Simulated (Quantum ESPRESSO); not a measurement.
# Bands by layer and vacuum level of monolayer Sc2CCl2

Wanted: the bands by layer, the work function or ionisation potential, and valence spectra of monolayer Sc2CCl2.

Calculated with Quantum ESPRESSO 7.5; DFT, PBEsol, plane waves, ultrasoft GBRV pseudopotentials, scalar-relativistic.

### Step 1. The structure

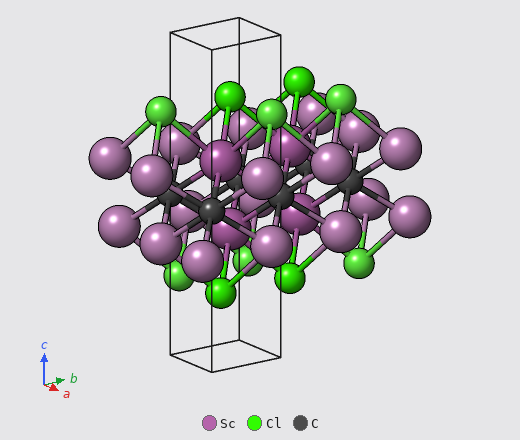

The starting structure, seen slightly off an axis (scandium purple, chlorine green, carbon dark grey). 1×2×1 cells are drawn. Some periodic images of atoms are drawn too.

### Step 2. The crystal that the slab is cut from

The crystal itself, as given and without relaxation, is the reference for what the surface changes.

scf.in

```
&control
  calculation = 'scf'
  prefix = 'pes'
  outdir = './tmp'
  pseudo_dir = './pp'
  tprnfor = .true.
  tstress = .true.
/
&system
  ibrav = 0
  nat = 5
  ntyp = 3
  ecutwfc = 40.0
  ecutrho = 200.0
  occupations = 'smearing'
  nbnd = 24
  smearing = 'fd'
  degauss = 0.00147
/
&electrons
  conv_thr = 3e-08
  mixing_beta = 0.5
  electron_maxstep = 120
/
ATOMIC_SPECIES
Sc 44.9559 sc_pbesol_v1.uspp.F.UPF
Cl 35.4500 cl_pbesol_v1.4.uspp.F.UPF
C 12.0110 c_pbesol_v1.2.uspp.F.UPF
CELL_PARAMETERS angstrom
 3.443929292 0.000000000 0.000000000
 -1.721964646 2.982530256 0.000000000
 0.000000000 0.000000000 10.071215890
ATOMIC_POSITIONS crystal
Sc 0.333333333 0.666666667 0.377857970
Sc 0.666666667 0.333333333 0.622142030
Cl 0.333333333 0.666666667 0.787504440
Cl 0.666666667 0.333333333 0.212495560
C 0.000000000 0.000000000 0.500000000
K_POINTS automatic
12 12 4 0 0 0
```

On the command line:

```bash
> OMP_NUM_THREADS=1 mpirun -n 4 pw.x -nk 4 -in scf.in > scf.out
```

Output:

```text
Program PWSCF v.7.5 starts

     This program is part of the open-source Quantum ESPRESSO suite
     for quantum simulation of materials; please cite
         "P. Giannozzi et al., J. Phys.:Condens. Matter 21 395502 (2009);
         "P. Giannozzi et al., J. Phys.:Condens. Matter 29 465901 (2017);
         "P. Giannozzi et al., J. Chem. Phys. 152 154105 (2020);
          URL
     in publications or presentations arising from this work. More details at

     Parallel version (MPI & OpenMP), running on       4 processor cores
     Number of MPI processes:                 4
     Threads/MPI process:                     1

     MPI processes distributed on     1 nodes
     276155 MiB available memory on the printing compute node when the environment starts

     Current dimensions of program PWSCF are:
     Max number of different atomic species (ntypx) = 10
     Max number of k-points (npk) =  40000
     Max angular momentum in pseudopotentials (lmaxx) =  4
     Message from routine setup:
     using ibrav=0 with symmetry is DISCOURAGED, use correct ibrav instead

     K-points division:     npool     =       4
     Subspace diagonalization in iterative solution of the eigenvalue problem:
     a serial algorithm will be used

     G-vector sticks info
     --------------------
     sticks:   dense  smooth     PW     G-vecs:    dense   smooth      PW
     Sum         583     463    151                33343    23855    4057

     Using Slab Decomposition

     bravais-lattice index     =            0
     lattice parameter (alat)  =       6.5081  a.u.
     unit-cell volume          =     698.0999 (a.u.)^3
     number of atoms/cell      =            5
     number of atomic types    =            3
     number of electrons       =        40.00
     number of Kohn-Sham states=           24
     kinetic-energy cutoff     =      40.0000  Ry
     charge density cutoff     =     200.0000  Ry
     scf convergence threshold =      3.0E-08
     mixing beta               =       0.5000
     number of iterations used =            8  plain     mixing
     Exchange-correlation= SLA  PW   PSX  PSC
                           (   1   4  10   8   0   0   0)

     celldm(1)=   6.508083  celldm(2)=   0.000000  celldm(3)=   0.000000
     celldm(4)=   0.000000  celldm(5)=   0.000000  celldm(6)=   0.000000

     crystal axes: (cart. coord. in units of alat)
               a(1) = (   1.000000   0.000000   0.000000 )
               a(2) = (  -0.500000   0.866025   0.000000 )
               a(3) = (   0.000000   0.000000   2.924339 )

     reciprocal axes: (cart. coord. in units 2 pi/alat)
               b(1) = (  1.000000  0.577350 -0.000000 )
               b(2) = (  0.000000  1.154701  0.000000 )
               b(3) = (  0.000000 -0.000000  0.341958 )

     PseudoPot. # 1 for Sc read from file:
     ./pp/sc_pbesol_v1.uspp.F.UPF
     Pseudo is Ultrasoft + core correction, Zval = 11.0
     Generated by new atomic code, or converted to UPF format
     Using radial grid of  849 points,  6 beta functions with:
                l(1) =   0
                l(2) =   0
                l(3) =   1
                l(4) =   1
                l(5) =   2
                l(6) =   2
     Q(r) pseudized with  6 coefficients,  rinner =    1.200   1.200   1.200
                                                       1.200   1.200

     PseudoPot. # 2 for Cl read from file:
     ./pp/cl_pbesol_v1.4.uspp.F.UPF
     Pseudo is Ultrasoft + core correction, Zval =  7.0
     Generated by new atomic code, or converted to UPF format
     Using radial grid of  909 points,  6 beta functions with:
                l(1) =   0
                l(2) =   0
                l(3) =   1
                l(4) =   1
                l(5) =   2
                l(6) =   2
     Q(r) pseudized with  8 coefficients,  rinner =    1.300   1.300   1.300
                                                       1.300   1.300

     PseudoPot. # 3 for C  read from file:
     ./pp/c_pbesol_v1.2.uspp.F.UPF
     Pseudo is Ultrasoft + core correction, Zval =  4.0
     Generated by new atomic code, or converted to UPF format
     Using radial grid of  721 points,  4 beta functions with:
                l(1) =   0
                l(2) =   0
                l(3) =   1
                l(4) =   1
     Q(r) pseudized with  8 coefficients,  rinner =    1.100   1.100   1.100

     atomic species   valence    mass     pseudopotential
     Sc               11.00    44.95590     Sc( 1.00)
     Cl                7.00    35.45000     Cl( 1.00)
     C                 4.00    12.01100     C ( 1.00)

     12 Sym. Ops., with inversion, found

   Cartesian axes

     site n.     atom                  positions (alat units)
         1        Sc     tau(   1) = (  -0.0000000   0.5773503   1.1049847  )
         2        Sc     tau(   2) = (   0.5000000   0.2886751   1.8193540  )
         3        Cl     tau(   3) = (  -0.0000000   0.5773503   2.3029298  )
         4        Cl     tau(   4) = (   0.5000000   0.2886751   0.6214090  )
         5        C      tau(   5) = (   0.0000000   0.0000000   1.4621694  )

     number of k points=    69  Fermi-Dirac smearing, width (Ry)=  0.0015
                       cart. coord. in units 2pi/alat
        k(    1) = (   0.0000000   0.0000000   0.0000000), wk =   0.0034722
        k(    2) = (   0.0000000   0.0000000   0.0854894), wk =   0.0069444
        k(    3) = (   0.0000000   0.0000000  -0.1709788), wk =   0.0034722
        k(    4) = (   0.0000000   0.0962250   0.0000000), wk =   0.0208333
        k(    5) = (   0.0000000   0.0962250   0.0854894), wk =   0.0208333
        k(    6) = (   0.0000000   0.0962250  -0.1709788), wk =   0.0208333
        k(    7) = (   0.0000000   0.1924501   0.0000000), wk =   0.0208333
        k(    8) = (   0.0000000   0.1924501   0.0854894), wk =   0.0208333
        k(    9) = (   0.0000000   0.1924501  -0.1709788), wk =   0.0208333
        k(   10) = (   0.0000000   0.2886751   0.0000000), wk =   0.0208333
        k(   11) = (   0.0000000   0.2886751   0.0854894), wk =   0.0208333
        k(   12) = (   0.0000000   0.2886751  -0.1709788), wk =   0.0208333
        k(   13) = (   0.0000000   0.3849002   0.0000000), wk =   0.0208333
        k(   14) = (   0.0000000   0.3849002   0.0854894), wk =   0.0208333
        k(   15) = (   0.0000000   0.3849002  -0.1709788), wk =   0.0208333
        k(   16) = (   0.0000000   0.4811252   0.0000000), wk =   0.0208333
[...]
k(   62) = (   0.0000000   0.4811252  -0.0854894), wk =   0.0208333
        k(   63) = (  -0.0833333   0.2405626  -0.0854894), wk =   0.0416667
[...]
3.3654   4.6703   5.6399   5.6399   8.0784   8.0784   8.3895   9.5891

          k = 0.0000 0.0962 0.0000 (  3011 PWs)   bands (ev):

   -42.5453 -42.5003 -21.4408 -21.2104 -21.1793 -21.1607 -21.1445 -21.1320
    -9.7825  -9.7404  -3.0464   1.2244   1.8282   3.0733   3.1088   3.1704
     3.3211   4.8508   5.4008   5.5825   7.9535   8.1930   8.4117   9.4358

          k = 0.0000 0.0962 0.0855 (  3014 PWs)   bands (ev):

   -42.5453 -42.5003 -21.4409 -21.2104 -21.1793 -21.1607 -21.1444 -21.1320
    -9.7771  -9.7458  -3.0444   1.1435   1.9427   3.0722   3.1071   3.1688
     3.3229   4.7883   5.4054   5.5820   7.9531   8.1926   8.4319   9.4272

          k = 0.0000 0.0962-0.1710 (  3018 PWs)   bands (ev):

   -42.5453 -42.5003 -21.4409 -21.2105 -21.1793 -21.1607 -21.1445 -21.1320
[...]
k = 0.0000 0.1925 0.0000 (  2999 PWs)   bands (ev):

[...]
k = 0.0000 0.1925 0.0855 (  2995 PWs)   bands (ev):

[...]
k = 0.0000 0.1925-0.1710 (  3002 PWs)   bands (ev):

[...]
k = 0.0000 0.2887 0.0000 (  2993 PWs)   bands (ev):

[...]
k = 0.0000 0.2887 0.0855 (  2989 PWs)   bands (ev):

[...]
k = 0.0000 0.2887-0.1710 (  2980 PWs)   bands (ev):

[...]
k = 0.0000 0.3849 0.0000 (  2984 PWs)   bands (ev):

[...]
k = 0.0000 0.3849 0.0855 (  2979 PWs)   bands (ev):

[...]
k = 0.0000 0.3849-0.1710 (  2978 PWs)   bands (ev):

[...]
k = 0.0000 0.4811 0.0000 (  2966 PWs)   bands (ev):

[...]
k = 0.0000 0.4811 0.0855 (  2965 PWs)   bands (ev):

[...]
k = 0.0000 0.4811-0.1710 (  2978 PWs)   bands (ev):

[...]
k = 0.0000-0.5774 0.0000 (  2966 PWs)   bands (ev):

[...]
k = 0.0000-0.5774 0.0855 (  2952 PWs)   bands (ev):

[...]
k = 0.0000-0.5774-0.1710 (  2976 PWs)   bands (ev):

[...]
k = 0.0833 0.1443 0.0000 (  3005 PWs)   bands (ev):

[...]
k = 0.0833 0.1443 0.0855 (  3000 PWs)   bands (ev):

[...]
k = 0.0833 0.1443-0.1710 (  3002 PWs)   bands (ev):

[...]
k = 0.0833 0.2406 0.0000 (  2997 PWs)   bands (ev):

[...]
k = 0.0833 0.2406 0.0855 (  2993 PWs)   bands (ev):

[...]
k = 0.0833 0.2406-0.1710 (  3000 PWs)   bands (ev):

[...]
k = 0.0833 0.3368-0.1710 (  2986 PWs)   bands (ev):

[...]
k = 0.0833 0.4330-0.1710 (  2980 PWs)   bands (ev):

[...]
k = 0.0833 0.5292-0.1710 (  2966 PWs)   bands (ev):

[...]
k = 0.1667 0.2887-0.1710 (  3002 PWs)   bands (ev):

[...]
k = 0.1667 0.3849-0.1710 (  2990 PWs)   bands (ev):

[...]
k = 0.1667 0.4811-0.1710 (  2962 PWs)   bands (ev):

[...]
k = 0.1667 0.5774 0.0000 (  2982 PWs)   bands (ev):

[...]
k = 0.1667 0.5774 0.0855 (  2971 PWs)   bands (ev):

[...]
k = 0.1667 0.5774-0.1710 (  2970 PWs)   bands (ev):

[...]
k = 0.2500 0.4330 0.0000 (  2977 PWs)   bands (ev):

[...]
k = 0.2500 0.4330 0.0855 (  2982 PWs)   bands (ev):

[...]
k = 0.2500 0.4330-0.1710 (  2984 PWs)   bands (ev):

[...]
k = 0.2500 0.5292 0.0000 (  2979 PWs)   bands (ev):

[...]
k = 0.2500 0.5292 0.0855 (  2977 PWs)   bands (ev):

[...]
k = 0.2500 0.5292-0.1710 (  2970 PWs)   bands (ev):

[...]
k = 0.3333 0.5774 0.0000 (  2982 PWs)   bands (ev):

[...]
k = 0.3333 0.5774 0.0855 (  2967 PWs)   bands (ev):

[...]
k = 0.3333 0.5774-0.1710 (  2958 PWs)   bands (ev):

[...]
k = 0.0000 0.0962-0.0855 (  3014 PWs)   bands (ev):

[...]
k = 0.0000 0.1925-0.0855 (  2995 PWs)   bands (ev):

[...]
k = 0.0000 0.2887-0.0855 (  2989 PWs)   bands (ev):

[...]
k = 0.0000 0.3849-0.0855 (  2979 PWs)   bands (ev):

[...]
k = 0.0000 0.4811-0.0855 (  2965 PWs)   bands (ev):

[...]
k =-0.0833 0.2406-0.0855 (  2993 PWs)   bands (ev):

[...]
k =-0.0833 0.3368-0.0855 (  2990 PWs)   bands (ev):

[...]
k =-0.0833 0.4330-0.0855 (  2976 PWs)   bands (ev):

[...]
k =-0.0833 0.5292-0.0855 (  2963 PWs)   bands (ev):

[...]
k =-0.1667 0.3849-0.0855 (  2976 PWs)   bands (ev):

[...]
-9.3400  -9.3323  -2.3558   1.2723   1.3825   1.8910   1.9780   2.5454
     2.5570   4.1908   4.8839   4.9245   7.5980   8.3561   9.5093   9.8715

          k =-0.1667 0.4811-0.0855 (  2980 PWs)   bands (ev):

   -42.5086 -42.4932 -21.4209 -21.3882 -21.2941 -21.2350 -21.1912 -21.1678
    -9.2454  -9.2413  -2.1871   0.9688   1.0760   1.9900   2.1034   2.3407
     2.3724   3.9877   4.7678   4.9853   7.4426   8.8774   9.6108   9.9061

          k =-0.2500 0.5292-0.0855 (  2977 PWs)   bands (ev):

   -42.5028 -42.4948 -21.4048 -21.3817 -21.3335 -21.2394 -21.2025 -21.1775
    -9.1905  -9.1883  -2.0883   1.1031   1.1462   1.8547   1.8806   2.1172
     2.1842   3.9998   4.4135   5.0625   8.0718   8.7813   9.5035   9.7540

     the Fermi energy is     6.0639 ev

!    total energy              =    -266.95638186 Ry
     estimated scf accuracy    <          3.7E-09 Ry
     smearing contrib. (-TS)   =      -0.00000000 Ry
     internal energy E=F+TS    =    -266.95638186 Ry

     The total energy is F=E-TS. E is the sum of the following terms:
     one-electron contribution =    -233.33166740 Ry
     hartree contribution      =     127.64269212 Ry
     xc contribution           =     -48.76946816 Ry
     ewald contribution        =    -112.49793843 Ry

     convergence has been achieved in  13 iterations

     negative rho (up, down):  2.997E-02 0.000E+00

     Forces acting on atoms (cartesian axes, Ry/au):

     atom    1 type  1   force =     0.00000000    0.00000000    0.00142956
     atom    2 type  1   force =    -0.00000000   -0.00000000   -0.00142956
     atom    3 type  2   force =     0.00000000    0.00000000   -0.00856443
     atom    4 type  2   force =     0.00000000    0.00000000    0.00856443
     atom    5 type  3   force =    -0.00000000    0.00000000    0.00000000

     Total force =     0.012280     Total SCF correction =     0.000272

     Computing stress (Cartesian axis) and pressure

     negative rho (up, down):  2.997E-02 0.000E+00
          total   stress  (Ry/bohr**3)                   (kbar)     P=      -27.45
  -0.00020194   0.00000000   0.00000000          -29.71        0.00        0.00
   0.00000000  -0.00020194   0.00000000            0.00      -29.71        0.00
   0.00000000   0.00000000  -0.00015585            0.00        0.00      -22.93

     XML data file, charge density, pseudopotentials, collected wavefunctions

     Called by init_run:

     Called by electrons:

     Called by c_bands:

     Called by *egterg:

     Called by h_psi:
                                        0.00s GPU  (    1218 calls)

     General routines

     Parallel routines

=------------------------------------------------------------------------------=
   JOB DONE.
=------------------------------------------------------------------------------=
```

It took 40 s on 4 MPI ranks of Intel Xeon Platinum 8259CL at 2.50GHz (Skylake/Cascade Lake), shared host; 2.7 min of CPU time.

Numbers from this step:

```
free energy       : -3632.1266 eV
Fermi energy      : 6.064 eV
pressure          : -2.745 GPa
gap on the k-mesh : 0.8211 eV
```

At this level the gap is 0.82 eV on the k-mesh of the self-consistent run, which can miss the band edges.

(Continued in part 2 of 8.)

[Logs are printed without paths, hosts, clocks, repeated set-up lines and the standing remarks that a program may print on its own settings, such as how far it seeks lower states.]

[Hosts, paths, dates, database ids (printed as entryN), source tags and the programs' standing remarks are cut or masked in the printed files.]

[Maps of the electrostatic potential energy from the unnamed code leave out the sawtooth potential of an applied field or a dipole correction, so their vacuum need not be flat; work functions include it.]
